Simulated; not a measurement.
# YZn seen along its three axes

YZn in the orthorhombic space group Ibam, a = 6.245 Å, b = 11.165 Å and c = 5.152 Å. Cell and atoms were relaxed with PBEsol.

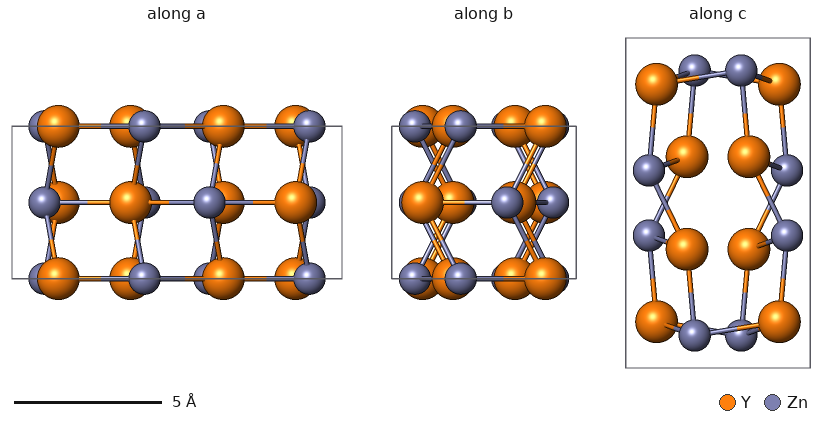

All three outlines are rectangles: b and c (11.16 by 5.15 Å) down a, a and c (6.25 by 5.15 Å) down b and a and b (6.25 by 11.16 Å) down c.

Atoms that lie behind one another merge in such a view: the 24 balls drawn show at 24 places down a, 24 places down b and 16 places down c.

The run says nothing on whether this crystal structure is the stable one.

Run time: 3.8 min on 4 threads of Arm Neoverse V1, shared host (cell relaxation, PBEsol, YZn, 8 atoms, k-mesh 8×8×8, cutoff 420 eV).
